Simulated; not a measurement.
Related calculations, starting from BaNaYWO6 (F-43m).

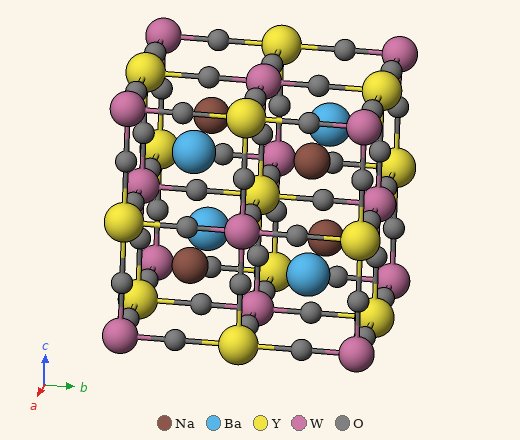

The structure (sodium brown, barium blue, yttrium yellow, tungsten pink, oxygen grey). Some periodic images of atoms are drawn too.

```yaml
crystal:
  lattice:
    - [0.00000, 4.20678, 4.20678]
    - [4.20678, 0.00000, 4.20678]
    - [4.20678, 4.20678, 0.00000]
  atoms:
    - { symbol: Na, position: [0.25000, 0.25000, 0.25000] }
    - { symbol: Ba, position: [0.75000, 0.75000, 0.75000] }
    - { symbol: Y, position: [0.50000, 0.50000, 0.50000] }
    - { symbol: W, position: [0.00000, 0.00000, 0.00000] }
    - { symbol: O, position: [0.76755, 0.23245, 0.23245] }
    - { symbol: O, position: [0.23245, 0.76755, 0.76755] }
    - { symbol: O, position: [0.76755, 0.76755, 0.23245] }
    - { symbol: O, position: [0.23245, 0.23245, 0.76755] }
    - { symbol: O, position: [0.23245, 0.76755, 0.23245] }
    - { symbol: O, position: [0.76755, 0.23245, 0.76755] }
```

The cell and positions are those that the Materials Project relaxed with its own functionals (PBE, PBE+U or r2SCAN), kept fixed. Spin-orbit coupling is left out unless a run names it.

Gaps on one mesh (4×4×4 mesh, 621 empty bands, screening to 150 eV, PAW set soft_1 files) as the start is changed. Program: an electronic-structure code.

```csv
run,U (eV),start gap (eV),G0W0 gap (eV)
PBE,0,2.427,3.708
"PBE+U(W-d,4)",4,2.555,3.585
"PBE+U(W-d,6)",6,2.639,3.514
```

Question: Fit the last column against U by a straight line and predict the withheld run, PBE+U(W-d,3) (U = 3). How good is the prediction?

Least squares: the means are x = 3.333 and y = 3.602 eV; Σ(x − x̄)(y − ȳ) = -0.5983 and Σ(x − x̄)² = 18.67, so the slope is -0.03205.

G0W0: 3.709 −0.0321 x eV, with an r.m.s. residual of 0.003 eV. It predicts 3.613 eV; the run gave 3.618 eV, a miss of +0.005 eV, 3 % of the range of the series. The prediction is good.

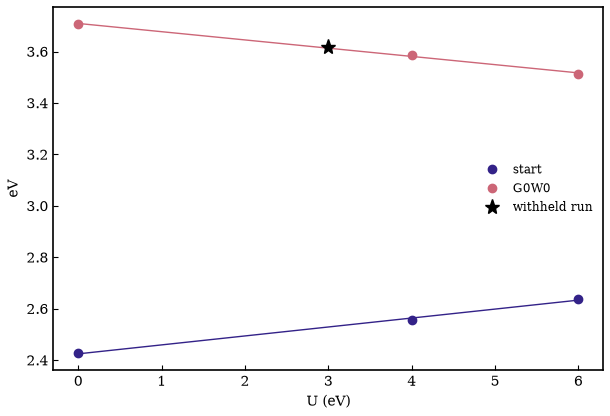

The fit and the withheld run.

The slopes are 0.035 (start) and -0.032 (G0W0) eV per unit.

Limits: not at the basis limit; no spin-orbit coupling.

Wall times in the study that this comes from, which may hold more runs than are used here (G0W0, BaNaYWO6, 10 atoms, k-mesh 4×4×4, cutoff 420 eV, 621 empty bands, screening cutoff 150 eV, contour deformation), all on 1 × NVIDIA H100 80GB HBM3 (shared by up to 6 runs) with 2 threads of AMD EPYC 7R13 (Zen 3), shared host:

| level | runs | wall time |
| --- | --- | --- |
| PBE | 1 | 61 s |
| PBE+U | 3 | 50 s to 2.4 min each |

[Paths, hosts, dates, memory and timing lines, banners, echoed tables and standing remarks are left out of the program output.]

[Logs are printed without paths, hosts, clocks, repeated set-up lines and the standing remarks that a program may print on its own settings, such as how far it seeks lower states.]

[Runs of the session that timed out or met a known fault of the program may be left out.]

[Cells called generated may have been cut or substituted from an entry of the Crystallography Open Database or the Materials Project.]

[Hosts, paths, dates, database ids (printed as entryN), source tags and the programs' standing remarks are cut or masked in the printed files.]
